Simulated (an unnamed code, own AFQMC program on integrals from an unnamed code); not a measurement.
# Si2H2 (singlet): AFQMC on the coupled-cluster ladder at scale of all distances = 1.516, cc-pVDZ

Aim: compute Si2H2 (singlet) with auxiliary-field quantum Monte Carlo on the same integrals as coupled cluster, and set the energies side by side.

Program: unnamed code, Gaussian basis, and an in-house AFQMC program on its integrals; all values are calculated. Level of theory: cc-pVDZ, frozen cores. These are calculated values, not measurements.

Plan: PBE (unrestricted); r2SCAN (unrestricted); PBE0 (unrestricted); B3LYP (unrestricted); wB97M-V (unrestricted); B2PLYP (unrestricted); CCSD(T) on RHF; CCSDT(Q) on RHF; Phaseless AFQMC, CISD trial on RHF; UHF; CCSD(T) on UHF; CCSDT(Q) on UHF; Phaseless AFQMC, CISD trial on UHF.

18 further runs of the same task are left out: 18 that didn't finish. Runs told in other sessions of the task aren't counted.

## Step 1: What is computed

The geometry derives from a PBE0/def2-TZVP stationary point (not a proven minimum). All distances are scaled together.

4 atoms, charge 0, spin multiplicity 1.

Atoms are counted from 1 here; the program's logs count them from 0.

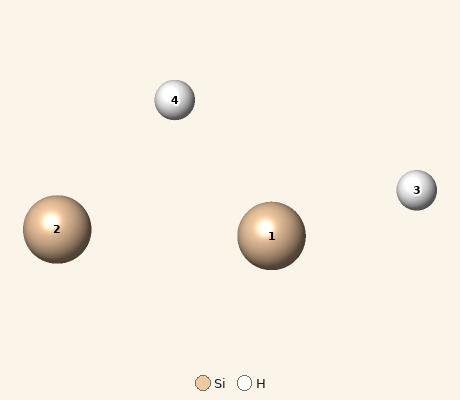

The structure; silicon light orange, hydrogen white; atoms are numbered from 1 in the order of the file.

## Step 2: PBE (unrestricted)

in.yaml

```yaml
crystal:
  periodic: [false, false, false]
  atoms:
    - {symbol: Si, position_ang: [0.000000, 0.097167, 1.524167]}
    - {symbol: Si, position_ang: [0.000000, -0.007037, -1.659776]}
    - {symbol: H, position_ang: [0.000000, -0.578865, 3.684201]}
    - {symbol: H, position_ang: [0.000000, -1.932522, 0.094448]}
basis:
  gaussian: {orbitals: cc-pVDZ}
magnetization: {spin_polarized: true, initial_magnetization: 0}
hamiltonian: {xc: {name: PBE}}
output: {orbitals: {seedname: orbitals}}
```

Launch:

```
> dft run in.yaml --threads 1 --pin off --events-out ev --progress --plain --max-ram 1382MiB
```

What it wrote:

```text
Functional definition: PBE
  name "PBE"
  cite "Perdew, Burke & Ernzerhof, Phys. Rev. Lett. 77, 3865 (1996) doi:10.1103/PhysRevLett.77.3865"
  parent pbe
  parameter kappa = 0.804
  parameter beta = 0.06672455060314922
  exchange = pbe_x(kappa = kappa, mu = beta*pi^2/3)
  correlation = pbe_c(beta = beta)
456 factors; integrals over basis functions are off by at most 1.6e-3 eV
mean field evaluation 1: about -15769.0064 eV, gradient 1.2e1 eV
mean field evaluation 2: about -15700.8816 eV, gradient 6.3e1 eV
mean field evaluation 4: about -15766.6976 eV, gradient 1.9e1 eV
mean field evaluation 8: about -15771.2187 eV, gradient 5.5e-2 eV
mean field evaluation 16: about -15771.2769 eV, gradient 4.5e-1 eV
mean field evaluation 32: about -15771.4498 eV, gradient 2.3e-5 eV
mean field evaluation 64: about -15771.3970 eV, gradient 5.1e-2 eV
mean field evaluation 96: about -15770.1156 eV, gradient 2.4e-1 eV
mean field evaluation 128: about -15770.9518 eV, gradient 4.3e0 eV
mean field evaluation 160: about -15770.5984 eV, gradient 1.3e0 eV
mean field evaluation 192: about -15769.0615 eV, gradient 8.8e0 eV
mean field evaluation 224: about -15770.3872 eV, gradient 3.8e-1 eV
mean field evaluation 256: about -15769.1423 eV, gradient 5.8e0 eV
mean field evaluation 288: about -15771.2913 eV, gradient 1.0e0 eV
mean field evaluation 320: about -15770.6481 eV, gradient 1.2e0 eV
mean field -15771.44983090 eV, -579.5900910128 hartree, gradient 2.4e-6 eV, S^2 0.864718; 23 other end points of the search recorded, 0 dependent functions left out
reference -15771.44986564 eV, -579.5900922896 hartree; 15, 15 occupied and 31, 31 virtual orbitals, 456 factors
Total energy: -15771.44986564 eV, -579.5900922896 hartree
```

Wall time 37 s (1 thread of Intel Xeon Platinum 8175M at 2.50GHz (Skylake/Cascade Lake), shared host).

From the report: ⟨S²⟩ of the determinant 0.865 (pure singlet: 0.00). The determinant of PBE (⟨S²⟩ 0.86) is far from a pure spin state, so its energy mixes those of several spin states; that is harmless only where they are near-degenerate.

## Step 3: r2SCAN (unrestricted)

Changes to in.yaml since step 2:

```diff
@@ -10,3 +10,2 @@
 magnetization: {spin_polarized: true, initial_magnetization: 0}
-hamiltonian: {xc: {name: PBE}}
-output: {orbitals: {seedname: orbitals}}
+hamiltonian: {xc: {name: r2SCAN}}
```

The command is unchanged.

What it wrote, cut to the lines that bear on the results:

```text
Functional definition: r2SCAN
  name "r2SCAN"
  cite "Furness, Kaplan, Ning, Perdew & Sun, J. Phys. Chem. Lett. 11, 8208 (2020) doi:10.1021/acs.jpclett.0c02405"
  cite "Furness, Kaplan, Ning, Perdew & Sun, J. Phys. Chem. Lett. 11, 9248 (2020) doi:10.1021/acs.jpclett.0c03077"
  parent r2scan
[...]
456 factors; integrals over basis functions are off by at most 1.6e-3 eV
[...]
mean field -15777.60333844 eV, -579.8162282441 hartree, gradient 2.2e-5 eV, S^2 1.200055; 15 other end points of the search recorded, 0 dependent functions left out
reference -15777.60334977 eV, -579.8162286605 hartree; 15, 15 occupied and 31, 31 virtual orbitals, 456 factors
Total energy: -15777.60334977 eV, -579.8162286605 hartree
```

Run time: 50 s. Hardware: 1 thread of Intel Xeon Platinum 8175M at 2.50GHz (Skylake/Cascade Lake), shared host.

From the report: ⟨S²⟩ of the determinant 1.200 (pure singlet: 0.00). The determinant of r2SCAN (⟨S²⟩ 1.20) is far from a pure spin state, so its energy mixes those of several spin states; that is harmless only where they are near-degenerate.

## Step 4: PBE0 (unrestricted)

Changes to in.yaml since step 3:

```diff
@@ -10,2 +10,3 @@
 magnetization: {spin_polarized: true, initial_magnetization: 0}
-hamiltonian: {xc: {name: r2SCAN}}
+hamiltonian: {xc: {name: PBE0}}
+output: {orbitals: {seedname: orbitals}}
```

The command is unchanged.

What it wrote, cut to the lines that bear on the results:

```text
Functional definition: PBE0
  name "PBE0"
  cite "Adamo & Barone, J. Chem. Phys. 110, 6158 (1999) doi:10.1063/1.478522"
  cite "Perdew, Burke & Ernzerhof, Phys. Rev. Lett. 77, 3865 (1996) doi:10.1103/PhysRevLett.77.3865"
  parent pbe
[...]
456 factors; integrals over basis functions are off by at most 1.6e-3 eV
[...]
mean field -15772.35667063 eV, -579.6234167585 hartree, gradient 1.6e-5 eV, S^2 1.117425; 10 other end points of the search recorded, 0 dependent functions left out
reference -15772.35669676 eV, -579.6234177187 hartree; 15, 15 occupied and 31, 31 virtual orbitals, 456 factors
Total energy: -15772.35669676 eV, -579.6234177187 hartree
```

Wall time 22 s (1 thread of Intel Xeon Platinum 8175M at 2.50GHz (Skylake/Cascade Lake), shared host).

From the report: ⟨S²⟩ of the determinant 1.117 (pure singlet: 0.00). The determinant of PBE0 (⟨S²⟩ 1.12) is far from a pure spin state, so its energy mixes those of several spin states; that is harmless only where they are near-degenerate.

## Step 5: B3LYP (unrestricted)

Changes to in.yaml since step 4:

```diff
@@ -10,3 +10,2 @@
 magnetization: {spin_polarized: true, initial_magnetization: 0}
-hamiltonian: {xc: {name: PBE0}}
-output: {orbitals: {seedname: orbitals}}
+hamiltonian: {xc: {name: B3LYP}}
```

Launched as before.

What it wrote, cut to the lines that bear on the results:

```text
Functional definition: B3LYP
  name "B3LYP"
  cite "Stephens, Devlin, Chabalowski & Frisch, J. Phys. Chem. 98, 11623 (1994) doi:10.1021/j100096a001"
  cite "Becke, Phys. Rev. A 38, 3098 (1988) doi:10.1103/PhysRevA.38.3098"
  cite "Lee, Yang & Parr, Phys. Rev. B 37, 785 (1988) doi:10.1103/PhysRevB.37.785"
  cite "Vosko, Wilk & Nusair, Can. J. Phys. 58, 1200 (1980) doi:10.1139/p80-159"
[...]
456 factors; integrals over basis functions are off by at most 1.6e-3 eV
[...]
mean field -15780.41945289 eV, -579.9197185411 hartree, gradient 1.5e-6 eV, S^2 0.979812; 17 other end points of the search recorded, 0 dependent functions left out
reference -15780.41969435 eV, -579.9197274147 hartree; 15, 15 occupied and 31, 31 virtual orbitals, 456 factors
Total energy: -15780.41969435 eV, -579.9197274147 hartree
```

Run time: 31 s. Hardware: 1 thread of Intel Xeon Platinum 8175M at 2.50GHz (Skylake/Cascade Lake), shared host.

From the report: ⟨S²⟩ of the determinant 0.980 (pure singlet: 0.00). The determinant of B3LYP (⟨S²⟩ 0.98) is far from a pure spin state, so its energy mixes those of several spin states; that is harmless only where they are near-degenerate.

## Step 6: wB97M-V (unrestricted)

Changes to in.yaml since step 5:

```diff
@@ -10,2 +10,3 @@
 magnetization: {spin_polarized: true, initial_magnetization: 0}
-hamiltonian: {xc: {name: B3LYP}}
+hamiltonian: {xc: {name: wB97M-V}}
+output: {orbitals: {seedname: orbitals}}
```

Launched as before.

What it wrote, cut to the lines that bear on the results:

```text
Functional definition: wB97M-V
  name "wB97M-V"
  cite "Mardirossian & Head-Gordon, J. Chem. Phys. 144, 214110 (2016) doi:10.1063/1.4952647"
  cite "Becke, J. Chem. Phys. 107, 8554 (1997) doi:10.1063/1.475007"
  cite "Vydrov & Van Voorhis, J. Chem. Phys. 133, 244103 (2010) doi:10.1063/1.3521275"
  # Of w^i u^j: cxij and so on, Table III.
[...]
  gx(w, u) = 1 - cx + cx01*u + cx10*w
  gss(w, u) = css00 + css04*u^4 + css10*w + css20*w^2 + css43*w^4*u^3
  gos(w, u) = cos00 + cos10*w + (cos20 + cos21*u)*w^2 + (cos60 + cos61*u)*w^6
[...]
      + integral(e_c_pw_mod_opposite_spin*gos(b97_w_opposite, b97_u_opposite)) + vv10(b, c)
456 factors; integrals over basis functions are off by at most 1.6e-3 eV
166 factors; integrals over basis functions are off by at most 2.0e-5 eV
[...]
mean field -15777.51829842 eV, -579.8131030810 hartree, gradient 9.2e-6 eV, S^2 0.860076; 8 other end points of the search recorded, 0 dependent functions left out
reference -15777.51833513 eV, -579.8131044299 hartree; 15, 15 occupied and 31, 31 virtual orbitals, 456 factors
Total energy: -15777.51833513 eV, -579.8131044299 hartree
```

Run time: 53 s. Hardware: 1 thread of Intel Xeon Platinum 8175M at 2.50GHz (Skylake/Cascade Lake), shared host.

From the report: ⟨S²⟩ of the determinant 0.860 (pure singlet: 0.00). The determinant of wB97M-V (⟨S²⟩ 0.86) is far from a pure spin state, so its energy mixes those of several spin states; that is harmless only where they are near-degenerate.

## Step 7: B2PLYP (unrestricted)

Changes to in.yaml since step 6:

```diff
@@ -10,3 +10,3 @@
 magnetization: {spin_polarized: true, initial_magnetization: 0}
-hamiltonian: {xc: {name: wB97M-V}}
-output: {orbitals: {seedname: orbitals}}
+hamiltonian: {xc: {name: B2PLYP}}
+correlation: {electrons: outside_noble_gas}
```

Same command.

What it wrote, cut to the lines that bear on the results:

```text
Functional definition: B2PLYP
  name "B2PLYP"
  cite "Grimme, J. Chem. Phys. 124, 034108 (2006) doi:10.1063/1.2148954"
  cite "Becke, Phys. Rev. A 38, 3098 (1988) doi:10.1103/PhysRevA.38.3098"
  cite "Lee, Yang & Parr, Phys. Rev. B 37, 785 (1988) doi:10.1103/PhysRevB.37.785"
[...]
456 factors; integrals over basis functions are off by at most 1.6e-3 eV
[...]
mean field -15770.52714470 eV, -579.5561829207 hartree, gradient 2.4e-6 eV, S^2 1.406796; 15 other end points of the search recorded, 0 dependent functions left out
10 core orbitals not correlated: weight in the atoms' cores, before any rotation towards them, 1.000 or more for the frozen orbitals, at most 0.000 for the correlated occupied ones
reference -15770.52729490 eV, -579.5561884403 hartree; 5, 5 occupied and 31, 31 virtual orbitals, 456 factors
second order -5.33164982 eV of doubles, -0.00000000 eV of singles
Total energy: -15771.96684035 eV, -579.6090907598 hartree
```

Run time: 33 s. Hardware: 1 thread of Intel Xeon Platinum 8175M at 2.50GHz (Skylake/Cascade Lake), shared host.

From the report: ⟨S²⟩ of the determinant 1.407 (pure singlet: 0.00). The determinant of B2PLYP (⟨S²⟩ 1.41) is far from a pure spin state, so its energy mixes those of several spin states; that is harmless only where they are near-degenerate.

## Step 8: CCSD(T) on RHF

Changes to in.yaml since step 7:

```diff
@@ -9,4 +9,3 @@
   gaussian: {orbitals: cc-pVDZ}
-magnetization: {spin_polarized: true, initial_magnetization: 0}
-hamiltonian: {xc: {name: B2PLYP}}
-correlation: {electrons: outside_noble_gas}
+magnetization: {spin_polarized: false}
+correlation: {method: ccsd_t, electrons: outside_noble_gas, hamiltonian_folder: ham}
```

The command is unchanged.

What it wrote, cut to the lines that bear on the results:

```text
Functional definition: HF
  name "HF"
  cite "Fock, Z. Phys. 61, 126 (1930) doi:10.1007/BF01340294"
  parent pbe
[...]
456 factors; integrals over basis functions are off by at most 1.6e-3 eV
[...]
mean field -15746.32942277 eV, -578.6669330413 hartree, gradient 5.1e-6 eV, S^2 0.000000; 14 other end points of the search recorded, 0 dependent functions left out; unrestricted orbitals would lower it
determinant -15746.32942277 eV, -578.6669330413 hartree, with singles and doubles -15753.02679197 eV, -578.9130568199 hartree
determinant -15746.09101360 eV, -578.6581716661 hartree, with singles and doubles -15752.23548909 eV, -578.8839769755 hartree
determinant -15744.61351215 eV, -578.6038744892 hartree, with singles and doubles -15751.26769576 eV, -578.8484112265 hartree
[...]
unrestricted determinant -15748.25598361 eV, -578.7377328465 hartree, S^2 2.1142
10 core orbitals not correlated: weight in the atoms' cores, before any rotation towards them, 1.000 or more for the frozen orbitals, at most 0.000 for the correlated occupied ones
reference -15746.32942277 eV, -578.6669330413 hartree; 5, 5 occupied and 31, 31 virtual orbitals, 456 factors
second order -4.91913340 eV of doubles, -0.00000000 eV of singles
cycle   1  -6.69901788 eV  change   -1.6e-3 eV  update   1.9e-2
[...]
cycle  14  -6.74767637 eV  change    7.6e-6 eV  update   4.1e-6
perturbative correction -0.84336391 eV, -0.0309930522 hartree
Total energy: -15753.92046305 eV, -578.9458986263 hartree
```

Run time: 16 s. Hardware: 1 thread of Intel Xeon Platinum 8175M at 2.50GHz (Skylake/Cascade Lake), shared host.

From the report: correlation -7.5910 eV; T1 0.129; largest double amplitude 0.34.

This run also writes the integrals to the folder ham.

## Step 9: CCSDT(Q) on RHF

Changes to in.yaml since step 8:

```diff
@@ -10,2 +10,2 @@
 magnetization: {spin_polarized: false}
-correlation: {method: ccsd_t, electrons: outside_noble_gas, hamiltonian_folder: ham}
+correlation: {method: ccsdt_q, electrons: outside_noble_gas}
```

Same command.

What it wrote, cut to the lines that bear on the results:

```text
Functional definition: HF
  name "HF"
  cite "Fock, Z. Phys. 61, 126 (1930) doi:10.1007/BF01340294"
  parent pbe
[...]
871 factors; integrals over basis functions are off by at most 1.1e-7 eV
[...]
mean field -15746.32944811 eV, -578.6669339727 hartree, gradient 6.0e-6 eV, S^2 0.000000; 14 other end points of the search recorded, 0 dependent functions left out; unrestricted orbitals would lower it
[...]
determinant -15746.32944811 eV, -578.6669339727 hartree, with singles and doubles -15753.02684113 eV, -578.9130586263 hartree
determinant -15746.09104327 eV, -578.6581727562 hartree, with singles and doubles -15752.23555207 eV, -578.8839792898 hartree
determinant -15744.61351522 eV, -578.6038746020 hartree, with singles and doubles -15751.26775333 eV, -578.8484133421 hartree
[...]
unrestricted determinant -15748.25603159 eV, -578.7377346096 hartree, S^2 2.1142
10 core orbitals not correlated: weight in the atoms' cores, before any rotation towards them, 1.000 or more for the frozen orbitals, at most 0.000 for the correlated occupied ones
reference -15746.32944811 eV, -578.6669339727 hartree; 5, 5 occupied and 31, 31 virtual orbitals, 871 factors
second order -4.91923722 eV of doubles, -0.00000000 eV of singles
cycle   1  -5.71120818 eV  change   -7.9e-1 eV  update   2.3e-1
[...]
cycle  32  -7.57212479 eV  change    3.4e-7 eV  update   1.2e-6
perturbative correction -0.26651945 eV, -0.0097944092 hartree
WARN: these amplitudes may be one of several solutions (largest doubles amplitude 0.56, level shift 0.00 eV)
Total energy: -15754.16809235 eV, -578.9549988353 hartree
```

It took 32 s on 1 thread of Intel Xeon Platinum 8175M at 2.50GHz (Skylake/Cascade Lake), shared host.

From the report: correlation -7.8386 eV; T1 0.165; largest double amplitude 0.56. The report flags that the cluster equations may have other roots.

## Step 10: Phaseless AFQMC, CISD trial on RHF

It reads the integrals that the CCSD(T) run on this determinant wrote.

Launch:

```
> afqmc ham --method phaseless --trial cisd --walkers 60 --populations 1 --least-time 40 --time-step 0.005 --steps-per-block 50 --equilibration-blocks 40 --max-blocks 300 --target-error 0.00076 --factor-cut 1e-05 --seed 6117 --release-times 0.24,0.51,0.99,1.62,2.4 --release-step 0.03 --release-every 4 --taylor-order 6
```

What it wrote:

```text
orbitals 36  electrons 5 5  factors 241 of 456
reference energy -578.66693304 Eh
CCSD correlation -0.24797259 Eh in 19 cycles, weight of the determinant in the CISD state 0.5589
energy of the start -578.914906 Eh
 block  time / (1/Eh)  mean weight  energy / Eh
     1     0.250  0.9983  -578.910317
     2     0.500  1.0000  -578.909554
     3     0.750  0.9987  -578.910508
     4     1.000  0.9996  -578.913602
     5     1.250  0.9998  -578.917961
     6     1.500  0.9991  -578.918721
     7     1.750  1.0002  -578.919027
     8     2.000  1.0003  -578.920381
     9     2.250  0.9993  -578.922487
    10     2.500  1.0000  -578.920199
    17     4.250  1.0011  -578.927664
    25     6.250  1.0002  -578.931890
    33     8.250  0.9998  -578.935640
    41    10.250  1.0003  -578.939607
    49    12.250  1.0010  -578.942730
    57    14.250  0.9999  -578.948726
    65    16.250  0.9988  -578.935945
    73    18.250  0.9985  -578.932046
    81    20.250  1.0000  -578.919201
    89    22.250  1.0012  -578.920639
    97    24.250  1.0003  -578.917313
   105    26.250  1.0001  -578.925792
   113    28.250  0.9994  -578.944899
   121    30.250  1.0013  -578.929416
   129    32.250  1.0005  -578.928068
   137    34.250  0.9991  -578.931595
   145    36.250  1.0012  -578.925065
   153    38.250  1.0044  -578.916125
   161    40.250  0.9976  -578.921946
   169    42.250  1.0014  -578.929534
   177    44.250  0.9985  -578.937616
   185    46.250  0.9989  -578.933996
   193    48.250  1.0009  -578.946568
   201    50.250  0.9977  -578.938432
   209    52.250  0.9992  -578.915044
   217    54.250  0.9994  -578.902905
   225    56.250  1.0053  -578.942098
   233    58.250  1.0026  -578.949198
   241    60.250  1.0016  -578.926176
   249    62.250  0.9990  -578.923386
   257    64.250  1.0005  -578.922633
   265    66.250  0.9991  -578.959260
   273    68.250  1.0017  -578.948154
   281    70.250  0.9991  -578.924179
   289    72.250  1.0005  -578.922779
   297    74.250  0.9964  -578.921891
   305    76.250  0.9980  -578.940707
   313    78.250  1.0022  -578.944664
   321    80.250  1.0005  -578.941369
   329    82.250  1.0001  -578.930175
   337    84.250  1.0020  -578.940984
blocks merged  error / Eh  count
     1  0.000716  300
     2  0.000936  150
     4  0.001217  75
     8  0.001526  37
    16  0.001809  18
    32  0.001415  9
released: time / (1/Eh)  energy / Eh  error  mean overlap
  0.24  -578.934848  0.001881  0.9981
  0.51  -578.936553  0.001818  0.9970
  0.99  -578.938008  0.001463  0.9931
  1.62  -578.942680  0.002310  0.9747
  2.40  -578.943168  0.002289  0.9992
energy -578.932906 +/- 0.001809 Eh
```

Energy -15753.5669 ± 0.0492 eV. Caveats: constraint bias not in the error; error above the target.

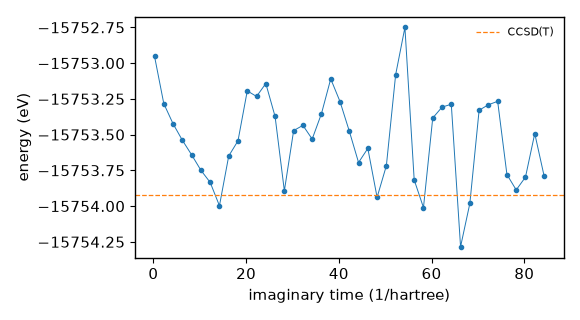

Block energies along the walk.

## Step 11: UHF

Changes to in.yaml since step 9:

```diff
@@ -9,3 +9,4 @@
   gaussian: {orbitals: cc-pVDZ}
-magnetization: {spin_polarized: false}
-correlation: {method: ccsdt_q, electrons: outside_noble_gas}
+magnetization: {spin_polarized: true, initial_magnetization: 0}
+hamiltonian: {xc: hf}
+output: {orbitals: {seedname: orbitals}}
```

Launch:

```
> dft run in.yaml --threads 1 --pin off --events-out ev --progress --plain --max-ram 1382MiB
```

What it wrote, cut to the lines that bear on the results:

```text
Functional definition: HF
  name "HF"
  cite "Fock, Z. Phys. 61, 126 (1930) doi:10.1007/BF01340294"
  parent pbe
[...]
456 factors; integrals over basis functions are off by at most 1.6e-3 eV
[...]
mean field -15748.25598362 eV, -578.7377328466 hartree, gradient 1.7e-6 eV, S^2 2.114225; 12 other end points of the search recorded, 0 dependent functions left out
reference -15748.25598362 eV, -578.7377328466 hartree; 15, 15 occupied and 31, 31 virtual orbitals, 456 factors
Total energy: -15748.25598362 eV, -578.7377328466 hartree
```

Wall time 8.5 s (1 thread of Intel Xeon Platinum 8175M at 2.50GHz (Skylake/Cascade Lake), shared host).

From the report: ⟨S²⟩ of the determinant 2.114 (pure singlet: 0.00). The determinant of HF (⟨S²⟩ 2.11) is far from a pure spin state, so its energy mixes those of several spin states; that is harmless only where they are near-degenerate.

(Continued in part 2 of 2.)
